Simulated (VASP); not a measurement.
# NaCl: band edges, masses and strain, part 6 of 6

Aim: the gap of NaCl, the masses at its band edges and their response to strain. The start is a computed cell from the Materials Project.

VASP 6.6.1, plane waves and PAW; the level of theory is named at each step.

So far. Step 12 (Bands of the strained cell, strain hydrostatic 0.5 %): The run ends at a pressure of -1.74 GPa. Step 16 (Bands of the strained cell, strain along x 0.5 %): The run ends at a pressure of -1.52 GPa.

## 18. Orbitals for bands with HSE06

This step: PBE; plane waves and PAW (Na_pv, Cl) (VASP 6.6.1).

The hybrid starts from PBE orbitals, which saves many expensive cycles.

The input, INCAR:

```
SYSTEM = NaCl
PREC = Accurate
ENCUT = 400
EDIFF = 1E-05
NELM = 100
ISMEAR = 0
SIGMA = 0.02
LREAL = .FALSE.
ALGO = Normal
GGA = PE
NBANDS = 13
LORBIT = 11
LWAVE = .TRUE.
LCHARG = .FALSE.
KPAR = 4
```

The input, POSCAR:

```
NaCl
1.0
    3.5021900000      0.0000000000      0.0000000000
    0.0000000000      3.5021900000      0.0000000000
    0.0000000000      0.0000000000      3.5021900000
Na Cl
1 1
Direct
    0.0000000000      0.0000000000      0.0000000000
    0.5000000000      0.5000000000      0.5000000000
```

The input, KPOINTS:

```
Automatic mesh
0
Gamma
4 4 4
0 0 0
```

Potentials, in the order of the species: Na_pv and Cl (PBE family, release 64).

Command:

```console
$ mpirun -np 4 vasp_std
```

Output:

```text
[banner, memory and clock lines left out]
running    4 mpi-ranks, on    1 nodes
 distrk:  each k-point on    1 cores,    4 groups
 distr:  one band on    1 cores,    1 groups

 POSCAR found type information on POSCAR NaCl
 POSCAR found :  2 types and       2 ions
 LDA part: xc-table for (Slater+PW92), standard interpolation
 POSCAR, INCAR and KPOINTS ok, starting setup
 FFT: planning ... GRIDC
 FFT: planning ... GRID_SOFT
 FFT: planning ... GRID
 WAVECAR not read
 entering main loop
       N       E                     dE             d eps       ncg     rms          rms(c)
DAV:   1     0.822072245403E+02    0.82207E+02   -0.63947E+03   276   0.916E+02
DAV:   2     0.248976015861E+00   -0.81958E+02   -0.74663E+02   299   0.241E+02
DAV:   3    -0.659411027583E+01   -0.68431E+01   -0.67915E+01   315   0.677E+01
DAV:   4    -0.671813633700E+01   -0.12403E+00   -0.12393E+00   305   0.906E+00
DAV:   5    -0.672048294176E+01   -0.23466E-02   -0.23466E-02   315   0.133E+00    0.226E+00
DAV:   6    -0.649058438593E+01    0.22990E+00   -0.33491E-01   315   0.367E+00    0.162E+00
DAV:   7    -0.645996752715E+01    0.30617E-01   -0.95249E-02   362   0.191E+00    0.112E+00
DAV:   8    -0.645998729378E+01   -0.19767E-04   -0.10420E-02   260   0.970E-01    0.367E-01
DAV:   9    -0.645982806232E+01    0.15923E-03   -0.38017E-04   320   0.152E-01    0.172E-01
DAV:  10    -0.645992303481E+01   -0.94972E-04   -0.21905E-04   270   0.115E-01    0.271E-02
DAV:  11    -0.645992081266E+01    0.22221E-05   -0.75051E-06   266   0.265E-02
   1 F= -.64599208E+01 E0= -.64599208E+01  d E =-.318865E-17
 writing wavefunctions
```

Wall time 1.8 s (4 MPI ranks of AMD EPYC 9R14 (Zen 4), shared host); peak memory 0.41 GiB; 4.3 s of CPU time.

Parts of OUTCAR (step 18):

```text
   k-points           NKPTS =     10   k-points in BZ     NKDIM =     10   number of bands    NBANDS=     13

   NELECT =      14.0000    total number of electrons

 E-fermi :   0.5502

 k-point     1 :       0.0000    0.0000    0.0000
  band No.  band energies     occupation
    ...
      3     -21.6511      2.00000
      4     -12.9424      2.00000
      5      -0.0556      2.00000
      6      -0.0556      2.00000
      7      -0.0556      2.00000
      8       4.4025      0.00000
      9       9.0063      0.00000
     10       9.0063      0.00000
     11      16.1128      0.00000
     12      16.1128      0.00000
    ...

  Total        0.0012417      0.0012417      0.0012417      0.0000000     -0.0000000      0.0000000
  in kB        0.0463136      0.0463136      0.0463136      0.0000000     -0.0000000      0.0000000
  external PRESSURE =       0.0463136 kB  Pullay stress =       0.0000000 kB

  FREE ENERGIE OF THE ION-ELECTRON SYSTEM (eV)
  ---------------------------------------------------
  free  energy   TOTEN  =        -6.4599208127 eV

  energy  without entropy=       -6.4599208127  energy(sigma->0) =       -6.45992081

[... 7 parts as in an earlier step ...]

[... 10 further parts left out ...]
```

A gap read on the k-mesh alone can miss the band edges.

Numbers from this step:

| Property | Result |
| --- | --- |
| bands | 13 |
| irreducible k points | 10 |
| symmetry operations | 48 |
| free energy (TOTEN) | -6.460 eV |
| Fermi energy | 0.5502 eV |
| pressure | 0.004631 GPa |
| gap on the k-mesh | 3.967 eV |
| least direct gap on the k-mesh | 4.458 eV |

At this level the gap is 3.97 eV on the k-mesh of the self-consistent run, which can miss the band edges.

## 19. Bands with HSE06

This step: HSE06; plane waves and PAW (Na_pv, Cl) (VASP 6.6.1).

A quarter of screened exact exchange corrects much of the semilocal gap error; its cost forces a coarser mesh.

The input, INCAR:

```
SYSTEM = NaCl
PREC = Accurate
ENCUT = 400
EDIFF = 1E-06
NELM = 100
ISMEAR = 0
SIGMA = 0.02
LREAL = .FALSE.
ALGO = Normal
LHFCALC = .TRUE.
AEXX = 0.25
GGA = PE
HFSCREEN = 0.2
LASPH = .TRUE.
NBANDS = 13
PRECFOCK = Fast
LORBIT = 11
LWAVE = .FALSE.
LCHARG = .FALSE.
KPAR = 4
ISIF = 2
```

POSCAR is that of step 18.

KPOINTS is that of step 18.

The input, KPOINTS_OPT:

```
Line mode
8
Line-mode
Reciprocal
  0.00000000   0.00000000   0.00000000 GAMMA
  0.00000000   0.50000000   0.00000000 X

  0.00000000   0.50000000   0.00000000 X
  0.50000000   0.50000000   0.00000000 M

  0.50000000   0.50000000   0.00000000 M
  0.00000000   0.00000000   0.00000000 GAMMA

  0.00000000   0.00000000   0.00000000 GAMMA
  0.50000000   0.50000000   0.50000000 R

  0.50000000   0.50000000   0.50000000 R
  0.00000000   0.50000000   0.00000000 X

  0.50000000   0.50000000   0.00000000 M
  0.50000000   0.50000000   0.50000000 R
```

The WAVECAR or CHGCAR of an earlier step is read.

Command:

```console
$ mpirun -np 4 vasp_std
```

Output:

```text
[banner, memory and clock lines left out]
running    4 mpi-ranks, on    1 nodes
 distrk:  each k-point on    1 cores,    4 groups
 distr:  one band on    1 cores,    1 groups

 POSCAR found type information on POSCAR NaCl
 POSCAR found :  2 types and       2 ions
 LDA part: xc-table for (Slater+PW92), standard interpolation
 found WAVECAR, reading the header
 POSCAR, INCAR and KPOINTS ok, starting setup
 FFT: planning ... GRIDC
 FFT: planning ... GRID_SOFT
 FFT: planning ... GRID
 reading WAVECAR
 the WAVECAR file was read successfully
 initial charge from wavefunction
 entering main loop
       N       E                     dE             d eps       ncg     rms          rms(c)
DAV:   1    -0.756622987301E+01   -0.75662E+01   -0.15014E-01   260   0.331E+00    0.451E-01
DAV:   2    -0.756722946483E+01   -0.99959E-03   -0.79882E-03   270   0.109E+00    0.328E-01
DAV:   3    -0.756695433712E+01    0.27513E-03   -0.63050E-04   320   0.351E-01    0.197E-01
DAV:   4    -0.756691280598E+01    0.41531E-04   -0.90274E-05   320   0.126E-01    0.119E-01
DAV:   5    -0.756690570962E+01    0.70964E-05   -0.15142E-05   280   0.468E-02    0.702E-02
DAV:   6    -0.756690435308E+01    0.13565E-05   -0.34505E-06   280   0.204E-02    0.408E-02
DAV:   7    -0.756690415588E+01    0.19721E-06   -0.12984E-06   275   0.117E-02
   1 F= -.75669042E+01 E0= -.75669042E+01  d E =-.101646E-19
 Start KPOINTS_OPT (optional k-point list driver)
k-point batch [1-10\48]
       N       E                     dE             ncg
DAV:   1    -0.705464631864E+03   -0.28068E+04      260
DAV:   2    -0.178475017646E+04   -0.10793E+04      270
DAV:   3    -0.187024943341E+04   -0.85499E+02      310
DAV:   4    -0.187223873700E+04   -0.19893E+01      300
DAV:   5    -0.187227776914E+04   -0.39032E-01      335
DAV:   6    -0.187227908366E+04   -0.13145E-02      325
DAV:   7    -0.187227914001E+04   -0.56351E-04      331
DAV:   8    -0.187227914221E+04   -0.21993E-05      291
DAV:   9    -0.187227914230E+04   -0.95667E-07      215
[...]
k-point batch [41-48\48]
       N       E                     dE             ncg
DAV:   1    -0.689929644531E+02   -0.45582E+04      218
DAV:   2    -0.895459532053E+03   -0.82647E+03      243
DAV:   3    -0.955805957976E+03   -0.60346E+02      243
DAV:   4    -0.957201259848E+03   -0.13953E+01      253
DAV:   5    -0.957226302968E+03   -0.25043E-01      263
DAV:   6    -0.957227146941E+03   -0.84397E-03      268
DAV:   7    -0.957227183597E+03   -0.36655E-04      271
DAV:   8    -0.957227185127E+03   -0.15308E-05      237
DAV:   9    -0.957227185205E+03   -0.77944E-07      179
```

Elapsed: 72 s, on 4 MPI ranks; peak memory 0.84 GiB; 4.7 min of CPU time.

Parts of OUTCAR (step 19):

```text
   k-points           NKPTS =     10   k-points in BZ     NKDIM =     64   number of bands    NBANDS=     13

   NELECT =      14.0000    total number of electrons

  exchange ACFDT corr.  =         0.00000000  see jH, gK, PRB 81, 115126

 E-fermi :  -0.3840

 k-point     1 :       0.0000    0.0000    0.0000
  band No.  band energies     occupation
    ...
      3     -24.7432      2.00000
      4     -15.1397      2.00000
      5      -1.0398      2.00000
      6      -1.0398      2.00000
      7      -1.0398      2.00000
      8       4.7989      0.00000
      9       9.4361      0.00000
     10       9.4361      0.00000
     11      16.9111      0.00000
     12      16.9111      0.00000
    ...

  Total       -0.1487866     -0.1487866     -0.1487866     -0.0000000      0.0000000     -0.0000000
  in kB       -5.5495181     -5.5495181     -5.5495181     -0.0000000      0.0000000     -0.0000000
  external PRESSURE =      -5.5495181 kB  Pullay stress =       0.0000000 kB

 POSITION                                       TOTAL-FORCE (eV/Angst)
 -----------------------------------------------------------------------------------
      0.00000      0.00000      0.00000         0.000000      0.000000      0.000000
      1.75110      1.75110      1.75110         0.000000      0.000000      0.000000
 -----------------------------------------------------------------------------------
    total drift:                               -0.000001     -0.000001     -0.000001

  FREE ENERGIE OF THE ION-ELECTRON SYSTEM (eV)
  ---------------------------------------------------
  free  energy   TOTEN  =        -7.5669041559 eV

  energy  without entropy=       -7.5669041559  energy(sigma->0) =       -7.56690416

[... 7 parts as in an earlier step ...]

[... 9 further parts left out ...]
```

The k-mesh is coarse for exact exchange; levels may shift by about 0.1 eV on a finer one.

This step gave:

```
electronic steps                  : 7
free energy (TOTEN)               : -7.567 eV
Fermi energy                      : -0.384 eV
pressure                          : -0.5550 GPa
least gap on mesh and path        : 5.306 eV
least direct gap on mesh and path : 5.839 eV
```

The electronic bands at the labelled points (eV, zero at the valence-band top; v1 is the highest filled band, c1 the lowest empty one):

```tsv
point	v3	v2	v1	c1	c2	c3	c4
Γ	-0.53	-0.53	-0.53	5.31	9.94	9.94	17.42
X	-3.14	-0.28	-0.28	8.30	10.11	11.98	13.41
M	-2.44	-2.44	0.00	6.86	11.36	12.59	12.59
Γ	-0.53	-0.53	-0.53	5.31	9.94	9.94	17.43
R	-2.00	-2.00	-2.00	8.45	8.45	8.45	13.28
X	-3.14	-0.28	-0.28	8.30	10.11	11.98	13.41
jump to M	-2.44	-2.44	0.00	6.86	11.36	12.59	12.59
R	-2.00	-2.00	-2.00	8.45	8.45	8.45	13.28
```

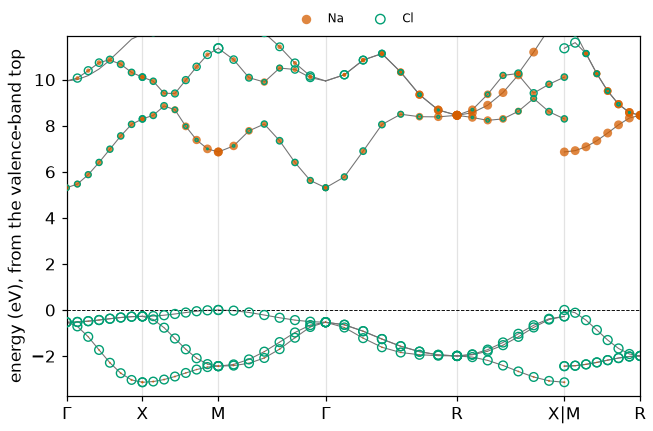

Electronic bands along the path; dots are coloured as in the legend, and their area grows with the weight.

## 20. Results

| Quantity | Value |
| --- | --- |
| gap, PBEsol | 3.83 eV |
| gap with spin-orbit coupling | 3.83 eV |
| gap, HSE06 without spin-orbit coupling | 5.31 eV |
| electron masses, over edge bands and x, y, z, with spin-orbit coupling | 0.36 to 0.36 electron masses |
| hole masses, over edge bands and x, y, z, with spin-orbit coupling | 0.52 to 4.5 electron masses |
| mean electronic dielectric constant | 2.75 |

In this Pm-3m structure, which need not be the stable phase, the PBEsol gap is 3.83 eV and indirect; the smallest direct gap is 4.33 eV. Spin-orbit coupling changes the gap by -0.00 eV. HSE06, on a coarser mesh, gives 5.31 eV, 1.47 eV more. The two step lengths give masses within 0 % of each other, so the edges are near parabolic along x, y and z; other directions were not tested. Stretching all axes by 0.5 % moves the gap by -46 meV. Where a small direct gap sets a mass, a semilocal functional that makes the gap too small makes the mass too light; phonons, excitons and temperature are left out.

[Lines on the potential files, build, host, timing and source positions are cut from VASP's logs without a mark.]

[Logs are printed without paths, hosts, clocks, repeated set-up lines and the standing remarks that a program may print on its own settings, such as how far it seeks lower states.]

[Hosts, paths, dates, database ids (printed as entryN), source tags and the programs' standing remarks are cut or masked in the printed files.]

[In band tables of VASP the shares of atoms and orbitals are scaled to a sum of 1 inside the atoms' spheres.]
